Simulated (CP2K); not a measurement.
**CH4O (methanol): B3LYP/6-31G(d) (spherical functions)**

Aim: the vertical ionisation energy of CH4O (methanol) at B3LYP/6-31G* (spherical functions), from 2 runs. 

Program for the calculation: CP2K 2026.2.

1 further run of the same task is left out (it didn't finish).

**The experiment to reproduce.**

From NIST CCCBDB, for the gas: vertical ionisation energy 10.96 eV; dipole moment 1.7 D.

The results are compared with them further down.

## 1. The molecule

CH4O: 6 atoms, total charge 0, spin state singlet. SMILES: `CO`. The coordinates come from a PBE0-D4/def2-TZVP relaxation.

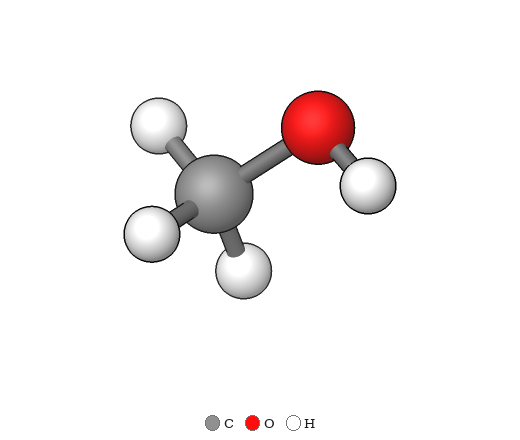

The structure, seen from a chosen angle (carbon grey, oxygen red, hydrogen white).

## 2. The energy at B3LYP/6-31G(d) (spherical functions)

Input file calc.inp:

```
&FORCE_EVAL
  METHOD Quickstep
  &DFT
    BASIS_SET_FILE_NAME ./6_31gs.basis
    POTENTIAL_FILE_NAME POTENTIAL
    &QS
      METHOD GAPW
      EPS_DEFAULT 1.0E-10
    &END QS
    &MGRID
      CUTOFF 280
      REL_CUTOFF 50
      NGRIDS 4
    &END MGRID
    &POISSON
      PERIODIC NONE
      POISSON_SOLVER MULTIPOLE
    &END POISSON
    &SCF
      SCF_GUESS ATOMIC
      EPS_SCF 1.0E-07
      MAX_SCF 80
      ADDED_MOS 10
      &DIAGONALIZATION
        ALGORITHM STANDARD
      &END DIAGONALIZATION
      &MIXING
        METHOD DIRECT_P_MIXING
        ALPHA 0.4
      &END MIXING
    &END SCF
    &XC
      &XC_FUNCTIONAL
        &HYB_GGA_XC_B3LYP
        &END HYB_GGA_XC_B3LYP
      &END XC_FUNCTIONAL
      &HF
        FRACTION 0.2
        &SCREENING
          EPS_SCHWARZ 1.0E-10
        &END SCREENING
        &MEMORY
          MAX_MEMORY 1050
        &END MEMORY
      &END HF
    &END XC
    &PRINT
      &MOMENTS
        PERIODIC F
        REFERENCE COM
        MAX_MOMENT 1
      &END MOMENTS
      &MO ON
        ENERGIES T
        OCCUPATION_NUMBERS T
        NDIGITS 6
        &EACH
          QS_SCF 0
        &END EACH
        ADD_LAST NUMERIC
      &END MO
      &LOWDIN ON
      &END LOWDIN
      &HIRSHFELD OFF
      &END HIRSHFELD
    &END PRINT
  &END DFT
  &SUBSYS
    &CELL
      ABC 8.7 9 9.2
      PERIODIC NONE
    &END CELL
    &COORD
      C     -0.088400    -0.207400    -0.275700
      O     -0.165000     0.316500     1.030100
      H     -0.864700    -0.968400    -0.360900
      H      0.878800    -0.683600    -0.479200
      H     -0.272700     0.554400    -1.043400
      H      0.512100     0.988500     1.129100
    &END COORD
    &TOPOLOGY
      &CENTER_COORDINATES
      &END CENTER_COORDINATES
    &END TOPOLOGY
    &KIND C
      BASIS_SET 6-31Gs
      POTENTIAL ALL
      LEBEDEV_GRID 194
      RADIAL_GRID 100
    &END KIND
    &KIND O
      BASIS_SET 6-31Gs
      POTENTIAL ALL
      LEBEDEV_GRID 194
      RADIAL_GRID 100
    &END KIND
    &KIND H
      BASIS_SET 6-31Gs
      POTENTIAL ALL
      LEBEDEV_GRID 194
      RADIAL_GRID 100
    &END KIND
  &END SUBSYS
&END FORCE_EVAL

&GLOBAL
  PROJECT_NAME calc
  RUN_TYPE ENERGY
  PRINT_LEVEL MEDIUM
&END GLOBAL
```

Command:

```console
$ OMP_NUM_THREADS=1 cp2k.psmp -i calc.inp -o calc.out
```

Standard output, shortened:

```text
CP2K| version string:                                       CP2K version 2026.2
[...]
 GLOBAL| Method name                                                        CP2K
[...]
 GLOBAL| Run type                                                         ENERGY
[...]
 DFT| Spin restricted Kohn-Sham (RKS) calculation                            RKS
 DFT| Multiplicity                                                             1
[...]
 DFT| Charge                                                                   0
[...]
 FUNCTIONAL| HYB_GGA_XC_B3LYP:
[...]
 QS| Method:                                                                GAPW
[...]
 QS| Density cutoff [a.u.]:                                                140.0
[...]
 QS| Relative density cutoff [a.u.]:                                        25.0
[...]
                             - Atoms:                                          6
[...]
                             - Spherical basis functions:                     36
[...]
 Number of electrons:                                                         18
[...]
     1 P_Mix/Diag. 0.40E+00    1.7     0.49061597      -115.9224285929 -1.16E+02
[...]
    13 DIIS/Diag.  0.18E-06    0.9     0.00000005      -115.7114444331 -1.99E-13
  *** SCF run converged in    13 steps ***
[...]
  Overlap energy of the core charge distribution:               0.00000239118664
  Self energy of the core charge distribution:               -107.66476268239731
  Core Hamiltonian energy:                                    -11.55849188133456
  Hartree energy:                                              34.68788223213583
  Exchange-correlation energy:                                 -5.65390924898987
  Hartree-Fock Exchange energy:                                -2.97040881046203
[...]
                     Mulliken Population Analysis
 #  Atom  Element  Kind  Atomic population                           Net charge
       1     C        1          6.190194                             -0.190194
       2     O        2          8.620528                             -0.620528
       3     H        3          0.842054                              0.157946
       4     H        3          0.872798                              0.127202
       5     H        3          0.872622                              0.127378
       6     H        3          0.601805                              0.398195
 # Total charge                             18.000000                  0.000000
[...]
  Dipole moment [Debye]
    X=  0.1138690E+01 Y=  0.5616891E+00 Z= -0.1078689E+01  Total=      1.6660375
 ENERGY| Total FORCE_EVAL ( QS ) energy [hartree]           -115.711444433127667
[...]
```

Run time: 13 s. Hardware: 1 thread of Arm Neoverse V1, shared host; peak memory 0.46 GiB.

## 3. The doublet cation, same level

Input file molecule.inp:

```
&GLOBAL
   PROJECT_NAME molecule
   RUN_TYPE ENERGY
   PRINT_LEVEL MEDIUM
&END GLOBAL

&FORCE_EVAL
   METHOD QS
   &DFT
      BASIS_SET_FILE_NAME ./6_31gs.basis
      POTENTIAL_FILE_NAME POTENTIAL
      CHARGE 1
      MULTIPLICITY 2
      SPIN_POLARIZED T
      &QS
         METHOD GAPW
         EPS_DEFAULT 1.0E-10
      &END QS
      &MGRID
         CUTOFF 280
         REL_CUTOFF 50
         NGRIDS 4
      &END MGRID
      &POISSON
         PERIODIC NONE
         POISSON_SOLVER MULTIPOLE
      &END POISSON
      &SCF
         SCF_GUESS ATOMIC
         EPS_SCF 1.0E-06
         MAX_SCF 50
         &OT ON
            MINIMIZER DIIS
            PRECONDITIONER FULL_ALL
         &END OT
         &OUTER_SCF
            EPS_SCF 1.0E-06
            MAX_SCF 10
         &END OUTER_SCF
      &END SCF
      &XC
         &XC_FUNCTIONAL
            &HYB_GGA_XC_B3LYP
            &END HYB_GGA_XC_B3LYP
         &END XC_FUNCTIONAL
         &HF
            FRACTION 0.2
            &SCREENING
               EPS_SCHWARZ 1.0E-10
               SCREEN_ON_INITIAL_P F
            &END SCREENING
            &INTERACTION_POTENTIAL
               POTENTIAL_TYPE COULOMB
            &END INTERACTION_POTENTIAL
            &MEMORY
               MAX_MEMORY 1050
            &END MEMORY
         &END HF
      &END XC
      &PRINT
         &MOMENTS
            PERIODIC F
            REFERENCE COM
            MAX_MOMENT 1
         &END MOMENTS
         &MO_CUBES
            NLUMO 1
            NHOMO -1
            WRITE_CUBE F
         &END MO_CUBES
         &LOWDIN ON
         &END LOWDIN
         &HIRSHFELD OFF
         &END HIRSHFELD
         &MO_MOLDEN ON
            NDIGITS 8
            NLUMO 1
         &END MO_MOLDEN
      &END PRINT
   &END DFT
   &SUBSYS
      &CELL
         ABC [angstrom] 8.7 9 9.2
         PERIODIC NONE
      &END CELL
      &COORD
         C     -0.088400    -0.207400    -0.275700
         O     -0.165000     0.316500     1.030100
         H     -0.864700    -0.968400    -0.360900
         H      0.878800    -0.683600    -0.479200
         H     -0.272700     0.554400    -1.043400
         H      0.512100     0.988500     1.129100
      &END COORD
      &TOPOLOGY
         &CENTER_COORDINATES
         &END CENTER_COORDINATES
      &END TOPOLOGY
      &KIND C
         BASIS_SET 6-31Gs
         POTENTIAL ALL
         LEBEDEV_GRID 194
         RADIAL_GRID 100
      &END KIND
      &KIND O
         BASIS_SET 6-31Gs
         POTENTIAL ALL
         LEBEDEV_GRID 194
         RADIAL_GRID 100
      &END KIND
      &KIND H
         BASIS_SET 6-31Gs
         POTENTIAL ALL
         LEBEDEV_GRID 194
         RADIAL_GRID 100
      &END KIND
   &END SUBSYS
&END FORCE_EVAL
```

Command:

```console
$ OMP_NUM_THREADS=1 cp2k.psmp molecule.inp > molecule.out
```

Standard output, shortened:

```text
CP2K| version string:                                       CP2K version 2026.2
[...]
 GLOBAL| Method name                                                        CP2K
[...]
 GLOBAL| Run type                                                         ENERGY
[...]
 DFT| Spin unrestricted (spin-polarized) Kohn-Sham calculation               UKS
 DFT| Multiplicity                                                             2
[...]
 DFT| Charge                                                                   1
[...]
 FUNCTIONAL| HYB_GGA_XC_B3LYP:
[...]
 QS| Method:                                                                GAPW
[...]
 QS| Density cutoff [a.u.]:                                                140.0
[...]
 QS| Relative density cutoff [a.u.]:                                        25.0
[...]
                             - Atoms:                                          6
[...]
                             - Spherical basis functions:                     36
[...]
 Number of electrons:                                                          9
[...]
     1 OT DIIS     0.15E+00    2.3     0.49063464       -98.7293424445 -9.87E+01
[...]
    14 OT DIIS     0.15E+00    1.6     0.00000061      -115.3205094146 -6.94E-10
  *** SCF run converged in    14 steps ***
[...]
  Overlap energy of the core charge distribution:               0.00000239118664
  Self energy of the core charge distribution:               -107.66476268239731
  Core Hamiltonian energy:                                    -12.03798011284463
  Hartree energy:                                              35.15685851502884
  Exchange-correlation energy:                                 -5.33601764398830
  Hartree-Fock Exchange energy:                                -2.89575835683403
[...]
  Dipole moment [Debye]
    X=  0.1592677E+01 Y=  0.8418706E+00 Z= -0.1392937E+01  Total=      2.2771999
[...]
 HOMO - LUMO gap [eV] :    3.881950
 ENERGY| Total FORCE_EVAL ( QS ) energy [hartree]           -115.320509414596089
[...]
```

Wall time 1.8 min (1 thread of Arm Neoverse V1, shared host); peak memory 0.55 GiB.

## 4. Outcome

Level: B3LYP/6-31G* (spherical functions).

| quantity | value |
| --- | --- |
| singlet CH4O: total energy | -115.71144 Eh |
| singlet CH4O: dipole moment | 1.67 D |
| singlet CH4O: HOMO energy | -7.17 eV |
| singlet CH4O: LUMO energy | 2.17 eV |
| singlet CH4O: HOMO–LUMO gap | 9.33 eV |
| doublet cation: total energy | -115.32051 Eh |
| doublet cation: HOMO energy (highest over α and β) | -17.95 eV |
| doublet cation: LUMO energy (lowest over α and β) | -14.07 eV |
| doublet cation: ⟨S²⟩ | 0.754 |
| vertical ionisation energy (to the doublet cation) | 10.638 eV |

In words: The vertical ionisation energy comes to 10.64 eV (245 kcal/mol). −ε(HOMO) before ionisation, 7.17 eV, is 3.47 eV below this ionisation energy. The measured vertical value is 10.96 eV (NIST CCCBDB): this level is 0.32 eV (2.9 %) too low. At B3LYP/6-31G*: Experiment gives 1.70 D for the dipole moment (NIST CCCBDB), so the computed value is 0.03 D (2.0 %) too low.
